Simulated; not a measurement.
Run report: MoS$_{2}$, single-point calculation

The run: single-point calculation of MoS$_{2}$ (R3m, 3 atoms in the cell). Method and program: DFT, PBEsol, all-electron LAPW, Dirac equation with spin-orbit coupling; levels and slopes about the band extrema at the converged density.

The structure derives from an entry of the Crystallography Open Database.

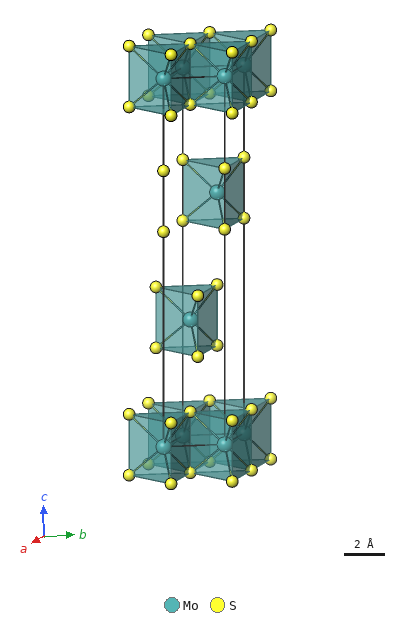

The structure (polyhedral view of the cell 3 times as large as that of the calculation, set on its symmetry axes, seen slightly off an axis; polyhedra are completed across the faces of the cell).

**Input file**
```yaml
crystal:
  lattice:
    - [1.57156898785, 0.90734577818, 6.28076822678]
    - [-1.57156898785, 0.90734577818, 6.28076822678]
    - [0.0, -1.81469155637, 6.28076822678]
  atoms:
    - { symbol: Mo, position: [0.000101527448, 0.000101527448, 0.000101527448] }
    - { symbol: S, position: [0.250758440649, 0.250758440649, 0.250758440649] }
    - { symbol: S, position: [0.416140031903, 0.416140031903, 0.416140031903] }
kpoints:
  mp_grid: { grid: [8, 8, 8] }
scf:
  occupations: { method: fixed }
hamiltonian:
  xc: pbesol
  pseudopotentials: { kind: all_electron, lapw: { basis_error: 0.001 } }
magnetization:
  noncollinear: true
  spin_orbit: true
output:
  eigenstates:
    kpoints:
      - [1.0e-09, 0.180140505, -0.180140503]
      - [0.001250616, 0.17888989, -0.180140503]
      - [0.002501231, 0.177639275, -0.180140503]
      - [0.005002461, 0.175138045, -0.180140503]
      - [-0.001250614, 0.18139112, -0.180140503]
      - [-0.002501229, 0.182641734, -0.180140503]
      - [-0.005002458, 0.185142964, -0.180140503]
      - [0.000722044, 0.180862548, -0.181584589]
      - [0.001444087, 0.18158459, -0.183028674]
      - [0.002888173, 0.183028676, -0.185916846]
      - [-0.000722042, 0.179418462, -0.178696417]
      - [-0.001444084, 0.178696419, -0.177252332]
      - [-0.00288817, 0.177252333, -0.17436416]
      - [0.004998078, 0.185138581, -0.175142427]
      - [0.009996154, 0.190136658, -0.17014435]
      - [0.019992307, 0.200132811, -0.160148197]
      - [-0.004998075, 0.175142428, -0.18513858]
      - [-0.009996152, 0.170144352, -0.190136656]
      - [-0.019992305, 0.160148199, -0.200132809]
      - [0.001394881, 0.179766748, -0.181161626]
      - [0.00278976, 0.179392991, -0.182182749]
      - [0.00557952, 0.178645477, -0.184224994]
      - [-0.001394878, 0.180514262, -0.17911938]
      - [-0.002789758, 0.180888019, -0.178098258]
      - [-0.005579517, 0.181635532, -0.176056012]
      - [0.000373758, 0.178745625, -0.17911938]
      - [0.000747515, 0.177350745, -0.178098258]
      - [0.001495029, 0.174560986, -0.176056012]
      - [-0.000373756, 0.181535384, -0.181161626]
      - [-0.000747513, 0.182930264, -0.182182749]
      - [-0.001495026, 0.185720023, -0.184224994]
      - [0.004418493, 0.18279036, -0.176606329]
      - [0.008836985, 0.185440216, -0.173072155]
      - [0.017673969, 0.190739927, -0.166003808]
      - [-0.004418491, 0.177490649, -0.183674677]
      - [-0.008836983, 0.174840794, -0.187208851]
      - [-0.017673967, 0.169541082, -0.194277198]
      - [0.004044736, 0.18418524, -0.177627452]
      - [0.008089472, 0.188229975, -0.175114401]
      - [0.016178942, 0.196319446, -0.170088299]
      - [-0.004044734, 0.17609577, -0.182653554]
      - [-0.008089469, 0.172051034, -0.185166605]
      - [-0.01617894, 0.163961564, -0.190192707]
      - [-0.5, -0.5, -0.5]
      - [-0.498749385, -0.501250615, -0.5]
      - [-0.49749877, -0.50250123, -0.5]
      - [-0.494997541, -0.505002459, -0.5]
      - [-0.499277957, -0.499277957, -0.501444086]
      - [-0.498555914, -0.498555914, -0.502888171]
      - [-0.497111829, -0.497111829, -0.505776343]
      - [-0.495001923, -0.495001923, -0.495001923]
      - [-0.490003847, -0.490003847, -0.490003847]
      - [-0.480007694, -0.480007694, -0.480007694]
      - [-0.49860512, -0.500373757, -0.501021123]
      - [-0.497210241, -0.500747514, -0.502042246]
      - [-0.494420481, -0.501495027, -0.504084491]
      - [-0.495581508, -0.497350144, -0.496465826]
      - [-0.491163016, -0.494700289, -0.492931652]
      - [-0.482326032, -0.489400578, -0.485863305]
      - [-0.495955265, -0.495955265, -0.497486949]
      - [-0.49191053, -0.49191053, -0.494973898]
      - [-0.483821059, -0.483821059, -0.489947796]
      - [-0.495975445, -0.49741953, -0.497948102]
      - [-0.491950889, -0.494839061, -0.495896205]
      - [-0.483901779, -0.489678121, -0.49179241]
    de_dk: true
    e_range: [-3, 3.984149922242]
checkpoint:
  read: ck
  post_process_only: true
```

Run on 1 thread of Intel Xeon (Granite Rapids), 64 GiB of memory available, shared host.

Command:
```bash
dft run input.yaml --threads 1 --pin off --max-ram 3072MiB --backend cpu --events-out ev --progress --plain --runs-dir out
```

**What the program printed**
```
LAPW: plane waves up to 8.345 Å⁻¹, error target 1.0e-3 eV per atom; Dirac's equation on spinors; S in spheres of 1.062 Å, 14 of its electrons in bands; Mo in spheres of 1.330 Å, 30 of its electrons in bands (how accurate: hamiltonian.pseudopotentials.lapw.basis_error, Limitations)
Engine: dft, x86_64-unknown-linux-gnu
Pseudopotentials: kind: all_electron
Pseudopotential: Mo, LAPW, valence charge 30, lapw/all_electron/dirac/gaussian/Mo, Dirac's equation, gaussian nucleus
Pseudopotential: S, LAPW, valence charge 14, lapw/all_electron/dirac/gaussian/S, Dirac's equation, gaussian nucleus
Functional definition: PBEsol
  exchange = pbesol_x
  correlation = pbesol_c
non-collinear run that drives no moment, with spin-orbit: no starting moment large enough to seed its density (crystal.atoms[].spin), no starting occupations that ask for one, no magnetisation constraint and no magnetic field, so the semilocal B_xc is pinned to zero
Crystal: 3 atoms, lattice volume = 53.737 Å³
Basis set: ecut = 265.2930911691939 eV, 527 PW (Γ), FFT grids on a1−a3, a2−a3, a3, exchange–correlation at level 2
Bands: 70, of which v1, the nominal top of the filled ones, is band 58 counted from 1 (57 counted from 0)
Symmetry: 6 space group operations + 6 with time reversal
Magnetic group: BNS 160.66 (UNI 1296), of the structure as read, at distance tolerance 3.8e-5 Å
k-points: 65 of 512 (time reversal used)
Non-local potential: Mo, projectors of the file, none
Non-local potential: S, projectors of the file, none
Initial density: read from a saved state, or passed on in memory by an earlier SCF of this step, an earlier step, the calling program or the single point that the run made first
Stability of the state it starts from, as read at its close in the noncollinear treatment: not read negative (Ritz values of 1 − χ₀K, real part plus size of imaginary part, from 0.95 to 0.98, by its mixing steps under the symmetry group of the SCF that read it)
Initial wavefunctions: plane waves of lowest kinetic energy (no species holds an atomic orbital)
Functional: x = pbesol(κ = 0.804, μ = 0.12345679012345678), c = pbesol(β = 0.046)
NSCF: frozen V_eff on 65 k-points
the basis was enlarged: its passes take 7.3 MiB over the memory plan, 1 of 1 planned eigensolver slots
SCF 1: post-processed at a frozen density
NSCF: frozen V_eff on 65 k-points
post-processed at a frozen density (a non-self-consistent diagonalisation pass)
Frozen density: held to its close (this run's Kohn–Sham map moves it by 0.996 times the closing residual that it is held to, a close tighter than 2.5e-8 e/Å³ being held as that figure; up to 4 times is held)
Magnetization: |M| = 0.0000 μB,  M = (+0.0000, +0.0000, +0.0000) μB
Absolute magnetization: 0.0000 μB (∫|m|)
  site 0: m = (+0.0000, +0.0000, +0.0000) μB, |m| = 0.0000 μB  (R = 1.33 Å)
  site 1: m = (+0.0000, +0.0000, +0.0000) μB, |m| = 0.0000 μB  (R = 1.06 Å)
  site 2: m = (+0.0000, +0.0000, +0.0000) μB, |m| = 0.0000 μB  (R = 1.06 Å)
Free energy (F): -131829.229814 eV
Harris-Foulkes:  -131829.229814 eV  (|F-HF|=1.16e-10)
Internal energy: -131829.229814 eV  (E = F + TS)
E sigma→0 (E₀):  -131829.229814 eV
Fermi energy:    11.999861 eV
--- Per-component energies (eV) ---
  E_band       = -6807.563558
  E_kinetic    = 135972.205603
  E_xc         = -4674.258319
  E_electrostatic = -263127.177098  (all electrons and nuclei)
  E_smearing   = -0.000000  (= −TS)
  E_closure    = 0.000000  (closes the sum)
  E_atoms      = -131805.833233  (free atoms, spherical and without spin; not in F)
  Σ components = -131829.229814   (vs F -131829.229814, Δ=0.00e0)
--- Band table (eV; the first three rows and the last of 65) ---
  k-point 0: bands = ["-375.8987", "-375.8987", "-358.3696", "-358.3696", "-358.3554", "-358.3554", "-208.0321", "-208.0321", "-208.0185", "-208.0185", "-204.7101", "-204.7101", "-204.7076", "-204.7076", "-204.6919", "-204.6919", "-193.4454", "-193.4454", "-193.4424", "-193.4424", "-139.3460", "-139.3460", "-139.3430", "-139.3430", "-138.1030", "-138.1030", "-138.1004", "-138.1004", "-138.0695", "-138.0695", "-138.0660", "-138.0660", "-49.3056", "-49.3056", "-25.0711", "-25.0711", "-22.6453", "-22.6453", "-22.4588", "-22.4588", "-2.9593", "-2.9593", "-1.3190", "-1.3190", "5.1427", "5.1427", "8.7266", "8.7266", "8.7951", "8.7951", "9.8558", "9.8558", "9.9435", "9.9435", "10.6743", "10.6743", "10.8476", "10.8476", "14.1778", "14.1778", "14.2598", "14.2598", "14.5922", "14.5922", "14.5950", "14.5950", "17.6212", "17.6212", "20.1787", "20.1787"]
  k-point 1: bands = ["-375.8987", "-375.8987", "-358.3696", "-358.3696", "-358.3554", "-358.3554", "-208.0321", "-208.0321", "-208.0185", "-208.0185", "-204.7101", "-204.7101", "-204.7076", "-204.7076", "-204.6919", "-204.6919", "-193.4454", "-193.4454", "-193.4424", "-193.4424", "-139.3460", "-139.3460", "-139.3430", "-139.3430", "-138.1030", "-138.1030", "-138.1004", "-138.1004", "-138.0695", "-138.0695", "-138.0660", "-138.0660", "-49.2991", "-49.2991", "-25.0881", "-25.0881", "-22.6540", "-22.6539", "-22.4999", "-22.4999", "-2.7131", "-2.7130", "-1.2367", "-1.2366", "5.4224", "5.4228", "8.2628", "8.2637", "9.0087", "9.0097", "9.0757", "9.0787", "9.5399", "9.5405", "10.7656", "10.7727", "11.0182", "11.0211", "13.8687", "13.8695", "14.1255", "14.1284", "14.3332", "14.3448", "14.6042", "14.6155", "18.6398", "18.6404", "20.3511", "20.3521"]
  k-point 2: bands = ["-375.8987", "-375.8987", "-358.3696", "-358.3696", "-358.3554", "-358.3554", "-208.0321", "-208.0321", "-208.0185", "-208.0185", "-204.7101", "-204.7101", "-204.7076", "-204.7076", "-204.6919", "-204.6919", "-193.4454", "-193.4454", "-193.4424", "-193.4424", "-139.3460", "-139.3460", "-139.3430", "-139.3430", "-138.1030", "-138.1030", "-138.1004", "-138.1004", "-138.0695", "-138.0695", "-138.0660", "-138.0660", "-49.2831", "-49.2831", "-25.1316", "-25.1316", "-22.6968", "-22.6968", "-22.5717", "-22.5717", "-2.0582", "-2.0575", "-1.0189", "-1.0179", "5.9240", "5.9255", "7.4318", "7.4430", "7.9084", "7.9242", "8.8599", "8.8605", "9.6538", "9.6548", "10.3941", "10.4012", "10.5474", "10.5498", "13.2920", "13.3061", "13.9156", "13.9175", "14.7000", "14.7031", "15.2255", "15.2286", "19.3367", "19.3424", "20.2642", "20.2862"]
  k-point 64: bands = ["-375.8987", "-375.8987", "-358.3696", "-358.3696", "-358.3554", "-358.3554", "-208.0321", "-208.0321", "-208.0185", "-208.0185", "-204.7101", "-204.7101", "-204.7076", "-204.7076", "-204.6919", "-204.6919", "-193.4454", "-193.4454", "-193.4424", "-193.4424", "-139.3460", "-139.3460", "-139.3430", "-139.3430", "-138.1030", "-138.1030", "-138.1004", "-138.1004", "-138.0695", "-138.0695", "-138.0660", "-138.0660", "-49.3056", "-49.3056", "-25.0711", "-25.0711", "-22.6454", "-22.6454", "-22.4588", "-22.4588", "-2.7499", "-2.7499", "-1.6740", "-1.6740", "6.0177", "6.0177", "8.5843", "8.5843", "8.7164", "8.7164", "8.7908", "8.7908", "9.8799", "9.8799", "9.9648", "9.9648", "11.9999", "11.9999", "14.2531", "14.2531", "14.3299", "14.3299", "14.4868", "14.4868", "14.4942", "14.4942", "17.7329", "17.7329", "20.5828", "20.5828"]
```

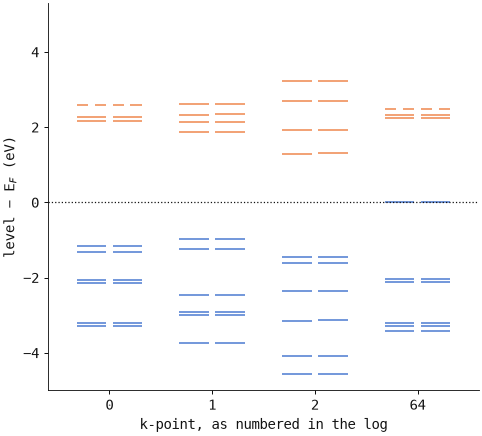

Kohn–Sham levels near the Fermi level (dotted) at the few k-points that the log prints; levels within 0.02 eV of each other stand side by side. Among these points the highest filled and lowest empty levels are 1.29 eV apart; the gap on the full mesh, 1.08 eV, has an edge at a point that isn't printed.

**Results in brief**

| quantity | value |
| --- | --- |
| outcome | converged |
| space group (tolerance 0.01 Å) | R3m (160) |
| electrons in bands (core shells apart) | 58 |
| free energy | −131829.2298 eV |
| Fermi energy | 12.000 eV |
| gap on the k-point mesh | 1.08 eV |
| net moment of the cell | 0.00 μB |
| integrated absolute moment | 0.00 μB |
| wall time | 86 s |
| peak memory | 0.81 GiB |
